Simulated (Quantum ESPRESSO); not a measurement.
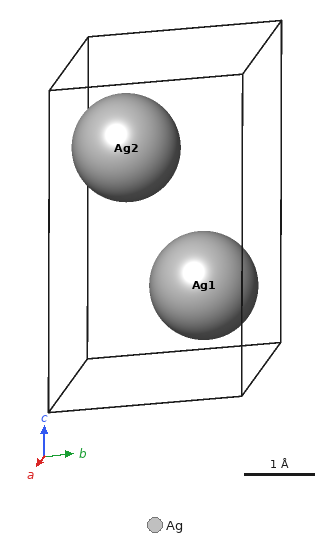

Fig. 1: The structure (spheres-only view of the cell of the calculation, seen slightly off an axis; atoms are numbered from 1 in the order of the input). An atom can appear more than once, as a periodic image.

## Projected density-of-states run, with input and output: Ag (part 1 of 3)

The run: projected density-of-states run of Ag (2 atoms in the cell). Method and program: Kohn-Sham DFT of a periodic cell, optB88-vdW, PseudoDojo 0.4.1 SR PBE standard, no spin polarisation (Quantum ESPRESSO 7.5).

The structure derives from an entry of the Crystallography Open Database.

The input
```
&CONTROL
  calculation = 'scf'
  prefix = 'pwscf'
  outdir = './tmp'
  pseudo_dir = './pseudo'
  tprnfor = .true.
  tstress = .true.
  disk_io = 'low'
/
&SYSTEM
  ibrav = 0
  nat = 2
  ntyp = 1
  ecutwfc = 82
  nbnd = 27
  input_dft = 'vdw-df-obk8'
  occupations = 'smearing'
  smearing = 'fd'
  degauss = 0.01469973
/
&ELECTRONS
  conv_thr = 4d-10
  electron_maxstep = 120
  mixing_beta = 0.5
/
ATOMIC_SPECIES
Ag   107.8682 Ag.upf
CELL_PARAMETERS angstrom
   2.9242437700   -0.0102428700   -0.0206379500
  -1.4709924700    2.5475187200   -0.0023265500
  -0.0337392000   -0.0238712200    4.7900733600
ATOMIC_POSITIONS crystal
Ag     0.3415149100    0.6699488000    0.2509923700
Ag     0.6584850900    0.3300512000    0.7490076300
K_POINTS automatic
6 6 3 0 0 0
```

File nscf.in
```
&CONTROL
  calculation = 'nscf'
  prefix = 'pwscf'
  outdir = './tmp'
  pseudo_dir = './pseudo'
  disk_io = 'low'
/
&SYSTEM
  ibrav = 0
  nat = 2
  ntyp = 1
  ecutwfc = 82
  nbnd = 27
  input_dft = 'vdw-df-obk8'
  occupations = 'tetrahedra_opt'
/
&ELECTRONS
  conv_thr = 1d-08
  electron_maxstep = 120
  mixing_beta = 0.5
/
ATOMIC_SPECIES
Ag   107.8682 Ag.upf
CELL_PARAMETERS angstrom
   2.9242437700   -0.0102428700   -0.0206379500
  -1.4709924700    2.5475187200   -0.0023265500
  -0.0337392000   -0.0238712200    4.7900733600
ATOMIC_POSITIONS crystal
Ag     0.3415149100    0.6699488000    0.2509923700
Ag     0.6584850900    0.3300512000    0.7490076300
K_POINTS automatic
9 9 5 0 0 0
```

File projwfc.in
```
&PROJWFC
  prefix = 'pwscf'
  outdir = './tmp'
  filpdos = 'p'
  Emin = 1
  Emax = 26
  DeltaE = 0.05
/
```

Hardware: 1 thread of AMD EPYC (Zen 5), 16 GiB of memory available, shared host.

Run as:
```bash
OMP_NUM_THREADS=1 pw.x -in pw.in > pw.out
OMP_NUM_THREADS=1 pw.x -in nscf.in > nscf.out
OMP_NUM_THREADS=1 projwfc.x -in projwfc.in > projwfc.out
```

Log
```
This program is part of the open-source Quantum ESPRESSO suite
     for quantum simulation of materials; please cite
         "P. Giannozzi et al., J. Phys.:Condens. Matter 21 395502 (2009);
         "P. Giannozzi et al., J. Phys.:Condens. Matter 29 465901 (2017);
         "P. Giannozzi et al., J. Chem. Phys. 152 154105 (2020);
          URL
     in publications or presentations arising from this work. More details at

     IMPORTANT: XC functional enforced from input :
     Exchange-correlation= VDW-DF-OBK8
                           (   1   4  23   0   1   0   0)
     Any further DFT definition will be discarded
     Please, verify this is what you really want

     Message from routine setup:
     using ibrav=0 with symmetry is DISCOURAGED, use correct ibrav instead

     G-vector sticks info
     --------------------
     sticks:   dense  smooth     PW     G-vecs:    dense   smooth      PW
     Sum         687     687    215                24091    24091    4287

     Using Slab Decomposition

     bravais-lattice index     =            0
     lattice parameter (alat)  =       5.5262  a.u.
     unit-cell volume          =     240.3023 (a.u.)^3
     number of atoms/cell      =            2
     number of atomic types    =            1
     number of electrons       =        38.00
     number of Kohn-Sham states=           27
     kinetic-energy cutoff     =      82.0000  Ry
     charge density cutoff     =     328.0000  Ry
     scf convergence threshold =      4.0E-10
     mixing beta               =       0.5000
     number of iterations used =            8  plain     mixing
     Exchange-correlation= VDW-DF-OBK8
                           (   1   4  23   0   1   0   0)

     celldm(1)=   5.526191  celldm(2)=   0.000000  celldm(3)=   0.000000
     celldm(4)=   0.000000  celldm(5)=   0.000000  celldm(6)=   0.000000

     crystal axes: (cart. coord. in units of alat)
               a(1) = (   0.999969  -0.003503  -0.007057 )
               a(2) = (  -0.503018   0.871145  -0.000796 )
               a(3) = (  -0.011537  -0.008163   1.638005 )

     reciprocal axes: (cart. coord. in units 2 pi/alat)
               b(1) = (  1.002128  0.578660  0.009942 )
               b(2) = (  0.004070  1.150270  0.005761 )
               b(3) = (  0.004320  0.003052  0.610545 )

     PseudoPot. # 1 for Ag read from file:
     Ag.upf
     Pseudo is Norm-conserving + core correction, Zval = 19.0
     Generated using ONCVPSP code by D. R. Hamann
     Using radial grid of 1538 points,  6 beta functions with:
                l(1) =   0
                l(2) =   0
                l(3) =   1
                l(4) =   1
                l(5) =   2
                l(6) =   2

     atomic species   valence    mass     pseudopotential
     Ag               19.00   107.86820     Ag( 1.00)

      2 Sym. Ops., with inversion, found

   Cartesian axes

     site n.     atom                  positions (alat units)
         1        Ag     tau(   1) = (   0.0016123   0.5803773   0.4081835  )
         2        Ag     tau(   2) = (   0.4838014   0.2791018   1.2219682  )

     number of k points=    56  Fermi-Dirac smearing, width (Ry)=  0.0147
                       cart. coord. in units 2pi/alat
        k(    1) = (   0.0000000   0.0000000   0.0000000), wk =   0.0185185
        k(    2) = (   0.0014399   0.0010173   0.2035148), wk =   0.0370370
        k(    3) = (   0.0006783   0.1917117   0.0009602), wk =   0.0370370
        k(    4) = (   0.0021182   0.1927290   0.2044750), wk =   0.0370370
        k(    5) = (  -0.0007616   0.1906944  -0.2025547), wk =   0.0370370
        k(    6) = (   0.0013566   0.3834234   0.0019203), wk =   0.0370370
        k(    7) = (   0.0027965   0.3844406   0.2054352), wk =   0.0370370
        k(    8) = (  -0.0000833   0.3824061  -0.2015945), wk =   0.0370370
        k(    9) = (  -0.0020349  -0.5751350  -0.0028805), wk =   0.0185185
        k(   10) = (  -0.0005950  -0.5741178   0.2006343), wk =   0.0370370
        k(   11) = (   0.1670214   0.0964433   0.0016570), wk =   0.0370370
        k(   12) = (   0.1684612   0.0974605   0.2051719), wk =   0.0370370
        k(   13) = (   0.1655815   0.0954260  -0.2018578), wk =   0.0370370
        k(   14) = (   0.1676996   0.2881549   0.0026172), wk =   0.0370370
        k(   15) = (   0.1691395   0.2891722   0.2061321), wk =   0.0370370
        k(   16) = (   0.1662598   0.2871377  -0.2008976), wk =   0.0370370
        k(   17) = (   0.1683779   0.4798666   0.0035774), wk =   0.0370370
        k(   18) = (   0.1698178   0.4808839   0.2070922), wk =   0.0370370
        k(   19) = (   0.1669381   0.4788493  -0.1999375), wk =   0.0370370
        k(   20) = (   0.1649865  -0.4786918  -0.0012235), wk =   0.0370370
        k(   21) = (   0.1664263  -0.4776745   0.2022914), wk =   0.0370370
        k(   22) = (   0.1635466  -0.4797091  -0.2047383), wk =   0.0370370
        k(   23) = (   0.1656648  -0.2869801  -0.0002633), wk =   0.0370370
        k(   24) = (   0.1671046  -0.2859628   0.2032516), wk =   0.0370370
        k(   25) = (   0.1642249  -0.2879974  -0.2037781), wk =   0.0370370
        k(   26) = (   0.1663431  -0.0952684   0.0006969), wk =   0.0370370
        k(   27) = (   0.1677829  -0.0942511   0.2042117), wk =   0.0370370
        k(   28) = (   0.1649032  -0.0962857  -0.2028180), wk =   0.0370370
        k(   29) = (   0.3340427   0.1928865   0.0033141), wk =   0.0370370
        k(   30) = (   0.3354826   0.1939038   0.2068289), wk =   0.0370370
        k(   31) = (   0.3326028   0.1918692  -0.2002007), wk =   0.0370370
        k(   32) = (   0.3347210   0.3845982   0.0042743), wk =   0.0370370
        k(   33) = (   0.3361609   0.3856155   0.2077891), wk =   0.0370370
        k(   34) = (   0.3332811   0.3835809  -0.1992406), wk =   0.0370370
        k(   35) = (   0.3353993   0.5763099   0.0052344), wk =   0.0370370
        k(   36) = (   0.3368392   0.5773271   0.2087493), wk =   0.0370370
        k(   37) = (   0.3339594   0.5752926  -0.1982804), wk =   0.0370370
        k(   38) = (   0.3320078  -0.3822485   0.0004336), wk =   0.0370370
        k(   39) = (   0.3334477  -0.3812312   0.2039484), wk =   0.0370370
        k(   40) = (   0.3305679  -0.3832658  -0.2030813), wk =   0.0370370
        k(   41) = (   0.3326861  -0.1905368   0.0013938), wk =   0.0370370
        k(   42) = (   0.3341260  -0.1895196   0.2049086), wk =   0.0370370
        k(   43) = (   0.3312462  -0.1915541  -0.2021211), wk =   0.0370370
        k(   44) = (   0.3333644   0.0011748   0.0023539), wk =   0.0370370
        k(   45) = (   0.3348043   0.0021921   0.2058688), wk =   0.0370370
        k(   46) = (   0.3319245   0.0001576  -0.2011609), wk =   0.0370370
        k(   47) = (  -0.5010641  -0.2893298  -0.0049711), wk =   0.0185185
        k(   48) = (  -0.4996242  -0.2883125   0.1985437), wk =   0.0370370
        k(   49) = (  -0.5003858  -0.0976181  -0.0040110), wk =   0.0370370
        k(   50) = (  -0.4989459  -0.0966008   0.1995039), wk =   0.0370370
        k(   51) = (  -0.5018256  -0.0986354  -0.2075258), wk =   0.0370370
        k(   52) = (  -0.4997075   0.0940936  -0.0030508), wk =   0.0370370
        k(   53) = (  -0.4982676   0.0951109   0.2004640), wk =   0.0370370
        k(   54) = (  -0.5011473   0.0930763  -0.2065657), wk =   0.0370370
        k(   55) = (  -0.5030989  -0.8644648  -0.0078517), wk =   0.0185185
        k(   56) = (  -0.5016591  -0.8634475   0.1956632), wk =   0.0370370

     Dense  grid:    24091 G-vectors     FFT dimensions: (  32,  36,  54)

     Initial potential from superposition of free atoms

     starting charge      37.9991, renormalised to      38.0000

     %%%%%%%%%%%%%%%%%%%%%%%%%%%%%%%%%%%%%%%%%%%%%%%%%%%%%%%%%%%%%%%%%%%%%%%%
     %                                                                      %
     % You are using vdW-DF, which was implemented by the Thonhauser group. %
     % Please cite the following two papers that made this development      %
     % possible and the two reviews that describe the various versions:     %
     %                                                                      %
     %   T. Thonhauser et al., PRL 115, 136402 (2015).                      %
     %   T. Thonhauser et al., PRB 76, 125112 (2007).                       %
     %   K. Berland et al., Rep. Prog. Phys. 78, 066501 (2015).             %
     %   D.C. Langreth et al., J. Phys.: Condens. Matter 21, 084203 (2009). %
     %                                                                      %
     % If you are calculating stress with vdW-DF, please also cite:         %
     %                                                                      %
     %   R. Sabatini et al., J. Phys.: Condens. Matter 24, 424209 (2012).   %
     %                                                                      %
     %%%%%%%%%%%%%%%%%%%%%%%%%%%%%%%%%%%%%%%%%%%%%%%%%%%%%%%%%%%%%%%%%%%%%%%%

     %%%%%%%%%%%%%%%%%%%%%%%%%%%%%%%%%%%%%%%%%%%%%%%%%%%%%%%%%%%%%%%%%%%%%%%%
     %                                                                      %
     %  vdW-DF NEWS:                                                        %
     %                                                                      %
     %  * vdW-DF3 is now available. DOI: 10.1021/acs.jctc.0c00471           %
     %    use with input_dft = 'vdW-DF3-opt1' or 'vdW-DF3-opt2'             %
     %                                                                      %
     %  * Unscreened and range-separated hybrid vdW-DF-cx functionals       %
     %    DOI: 10.1063/1.4986522 and 10.1088/1361-648X/ac2ad2               %
     %    use with input_dft = 'vdW-DF-cx0'    and 'vdW-DF-ahcx'            %
     %  * Unscreened and range-separated hybrid vdW-DF2-b86r functionals    %
     %    DOI: 10.1063/1.4986522 and DOI: 10.1103/PhysRevX.12.041003        %
     %    use with input_dft = 'vdW-DF2-br0' and 'vdW-DF2-ahbr'             %
     %                                                                      %
     %%%%%%%%%%%%%%%%%%%%%%%%%%%%%%%%%%%%%%%%%%%%%%%%%%%%%%%%%%%%%%%%%%%%%%%%

     Starting wfcs are   20 randomized atomic wfcs +    7 random wfcs

     Self-consistent Calculation

     iteration #  1     ecut=    82.00 Ry     beta= 0.50
     Davidson diagonalization with overlap
     ethr =  1.00E-02,  avg # of iterations =  5.4

     Threshold (ethr) on eigenvalues was too large:
     Diagonalizing with lowered threshold

     Davidson diagonalization with overlap
     ethr =  3.27E-04,  avg # of iterations =  1.6

     total energy              =    -620.71498539 Ry
     estimated scf accuracy    <       0.12746701 Ry

     iteration #  2     ecut=    82.00 Ry     beta= 0.50
     Davidson diagonalization with overlap
     ethr =  3.35E-04,  avg # of iterations =  2.0

     total energy              =    -620.75238632 Ry
     estimated scf accuracy    <       0.02146963 Ry

     iteration #  3     ecut=    82.00 Ry     beta= 0.50
     Davidson diagonalization with overlap
     ethr =  5.65E-05,  avg # of iterations =  2.2

     total energy              =    -620.75607527 Ry
     estimated scf accuracy    <       0.00051197 Ry

     iteration #  4     ecut=    82.00 Ry     beta= 0.50
     Davidson diagonalization with overlap
     ethr =  1.35E-06,  avg # of iterations =  3.9

     total energy              =    -620.75615761 Ry
     estimated scf accuracy    <       0.00007266 Ry

     iteration #  5     ecut=    82.00 Ry     beta= 0.50
     Davidson diagonalization with overlap
     ethr =  1.91E-07,  avg # of iterations =  1.8

     total energy              =    -620.75616312 Ry
     estimated scf accuracy    <       0.00000503 Ry

     iteration #  6     ecut=    82.00 Ry     beta= 0.50
     Davidson diagonalization with overlap
     ethr =  1.32E-08,  avg # of iterations =  2.0

     total energy              =    -620.75616401 Ry
     estimated scf accuracy    <       0.00000791 Ry

     iteration #  7     ecut=    82.00 Ry     beta= 0.50
     Davidson diagonalization with overlap
     ethr =  1.32E-08,  avg # of iterations =  2.0

     total energy              =    -620.75616555 Ry
     estimated scf accuracy    <          9.3E-09 Ry

     iteration #  8     ecut=    82.00 Ry     beta= 0.50
     Davidson diagonalization with overlap
     ethr =  2.44E-11,  avg # of iterations =  2.0

     total energy              =    -620.75616555 Ry
     estimated scf accuracy    <          3.4E-09 Ry

     iteration #  9     ecut=    82.00 Ry     beta= 0.50
     Davidson diagonalization with overlap
     ethr =  8.98E-12,  avg # of iterations =  1.0

     End of self-consistent calculation

          k = 0.0000 0.0000 0.0000 (  2979 PWs)   bands (ev):

   -75.5030 -75.4890 -39.0721 -38.9559 -38.9527 -38.9351 -38.9326 -38.9322
     8.9001  10.1679  11.6137  11.6721  11.7593  11.9159  11.9577  12.2111
    12.3212  13.1697  13.2493  16.1505  19.6221  32.2114  33.8877  34.0274
    34.2965  34.3172  36.3991

          k = 0.0014 0.0010 0.2035 (  2977 PWs)   bands (ev):

   -75.4995 -75.4925 -39.0377 -38.9683 -38.9502 -38.9480 -38.9385 -38.9382
     9.6658  10.2921  11.5419  11.5940  11.6698  11.7486  11.7890  12.6117
    12.6913  13.0912  13.1065  13.1849  24.0339  30.2844  32.4194  33.1171
    34.3054  34.5461  35.6382

          k = 0.0007 0.1917 0.0010 (  2996 PWs)   bands (ev):

   -75.4998 -75.4875 -39.0607 -38.9806 -38.9620 -38.9599 -38.9393 -38.9377
     9.5990  10.5117  11.3734  11.7655  11.8422  12.0614  12.1005  12.1184
    12.2790  12.5106  13.2720  17.8105  19.8267  28.3745  31.0976  32.6817
    33.8626  34.5774  35.2278

          k = 0.0021 0.1927 0.2045 (  3005 PWs)   bands (ev):

   -75.4966 -75.4907 -39.0327 -38.9864 -38.9712 -38.9564 -38.9497 -38.9442
    10.2561  10.7212  11.3962  11.4584  11.5568  11.9080  12.0761  12.1347
    12.6191  12.8405  13.1212  14.6210  24.6112  29.0361  30.8241  31.2686
    32.0332  33.0242  33.9009

          k =-0.0008 0.1907-0.2026 (  3006 PWs)   bands (ev):

   -75.4969 -75.4905 -39.0371 -38.9820 -38.9698 -38.9559 -38.9516 -38.9441
    10.2330  10.7270  11.3810  11.4694  11.5645  11.9142  12.0883  12.1237
    12.6236  12.8309  13.1033  14.6803  24.4950  29.1817  30.9131  31.0480
    32.0834  33.0891  33.8546

          k = 0.0014 0.3834 0.0019 (  3014 PWs)   bands (ev):

   -75.4930 -75.4851 -39.0350 -39.0305 -39.0129 -38.9780 -38.9542 -38.9489
    10.4166  10.5855  10.9474  11.7647  11.9007  11.9881  12.0769  12.8969
    13.0166  13.3542  13.4558  20.7039  20.9197  22.5205  28.1058  29.2074
    29.5689  33.0982  33.1581

          k = 0.0028 0.3844 0.2054 (  3017 PWs)   bands (ev):

   -75.4908 -75.4873 -39.0471 -39.0332 -38.9921 -38.9705 -38.9606 -38.9560
    10.3605  10.6418  11.0250  11.2127  12.0667  12.2375  12.7043  12.9969
    13.0071  13.2079  13.8152  16.5097  23.2910  25.2825  26.9885  29.3361
    31.3064  32.4197  33.0825

          k =-0.0001 0.3824-0.2016 (  3015 PWs)   bands (ev):

   -75.4913 -75.4869 -39.0516 -39.0307 -38.9907 -38.9712 -38.9602 -38.9551
    10.3591  10.6532  11.0041  11.2117  12.0816  12.2676  12.6985  12.9760
    12.9926  13.2084  13.7534  16.6383  23.4237  25.0290  26.7787  29.3783
    31.5433  32.3802  33.2175

          k =-0.0020-0.5751-0.0029 (  3018 PWs)   bands (ev):

   -75.4889 -75.4846 -39.0585 -39.0391 -39.0125 -38.9852 -38.9692 -38.9543
    10.2283  10.5645  10.5831  11.6447  11.9234  12.1316  12.5770  13.3249
    13.3777  13.4619  16.5199  17.7241  22.9575  23.4466  25.1634  26.5655
    26.8853  32.2933  33.1566

          k =-0.0006-0.5741 0.2006 (  3015 PWs)   bands (ev):

   -75.4878 -75.4857 -39.0693 -39.0571 -38.9870 -38.9775 -38.9661 -38.9617
    10.1632  10.3965  10.9129  11.0147  12.0195  12.6316  12.8625  13.3805
    13.4061  13.4540  16.7394  17.5518  20.9531  21.2081  28.2227  28.9711
    29.3068  31.3296  32.7091

          k = 0.1670 0.0964 0.0017 (  2999 PWs)   bands (ev):

   -75.4998 -75.4874 -39.0612 -38.9796 -38.9643 -38.9613 -38.9381 -38.9378
     9.6049  10.5110  11.4170  11.8273  11.8608  12.0286  12.0490  12.0659
    12.2550  12.5238  13.3088  17.8028  19.8325  28.6055  30.9275  32.5010
    34.0151  34.5024  35.4001

          k = 0.1685 0.0975 0.2052 (  3002 PWs)   bands (ev):

   -75.4965 -75.4907 -39.0309 -38.9863 -38.9728 -38.9582 -38.9503 -38.9442
    10.2763  10.7242  11.4138  11.4970  11.5733  11.8707  12.0589  12.1400
    12.5697  12.8620  13.1276  14.5912  24.6692  29.1795  30.7997  31.4993
    31.8506  32.8776  33.8961

          k = 0.1656 0.0954-0.2019 (  2999 PWs)   bands (ev):

   -75.4969 -75.4902 -39.0383 -38.9798 -38.9689 -38.9575 -38.9531 -38.9449
    10.2375  10.7334  11.4238  11.4538  11.6036  11.8757  12.0740  12.1309
    12.5777  12.8685  13.0941  14.6819  24.4673  29.4258  30.9820  31.1072
    31.9948  32.9205  33.7838

          k = 0.1677 0.2882 0.0026 (  3010 PWs)   bands (ev):

   -75.4948 -75.4853 -39.0421 -39.0103 -39.0061 -38.9732 -38.9532 -38.9479
    10.6187  10.8705  11.1565  11.2031  11.7106  11.8172  12.2599  12.2998
    12.8153  13.3040  13.3114  19.9871  20.5170  25.4727  25.9460  31.6191
    32.1159  32.5565  32.8675

          k = 0.1691 0.2892 0.2061 (  3022 PWs)   bands (ev):

   -75.4921 -75.4880 -39.0335 -39.0196 -38.9910 -38.9757 -38.9592 -38.9542
    10.7411  10.8851  11.2369  11.3397  11.7349  11.7813  12.0388  12.6563
    12.9429  13.0865  13.7353  15.9886  25.6418  26.4414  26.6889  28.9895
    29.3331  31.6371  36.0449

          k = 0.1663 0.2871-0.2009 (  3016 PWs)   bands (ev):

   -75.4928 -75.4874 -39.0429 -39.0139 -38.9875 -38.9768 -38.9590 -38.9529
    10.7133  10.9077  11.2614  11.3504  11.7192  11.7423  12.0469  12.6425
    12.9522  13.0777  13.6781  16.1570  25.3798  26.5296  26.8740  28.7590
    28.9661  31.9821  36.3784

          k = 0.1684 0.4799 0.0036 (  3016 PWs)   bands (ev):

   -75.4890 -75.4843 -39.0457 -39.0298 -39.0141 -38.9946 -38.9695 -38.9673
    10.6321  10.6754  10.8903  11.5877  11.8955  11.9306  12.1171  12.9426
    13.2758  13.3588  15.8447  20.0631  22.5688  23.2082  23.9945  27.1193
    27.8744  30.5602  31.1578

          k = 0.1698 0.4809 0.2071 (  3013 PWs)   bands (ev):
```

Run time: the Quantum ESPRESSO run behind this (2 atoms in its input) needed 4.1 min (wall time) on one thread of AMD EPYC 9R45 (Zen 5). The machine was shared with other jobs.
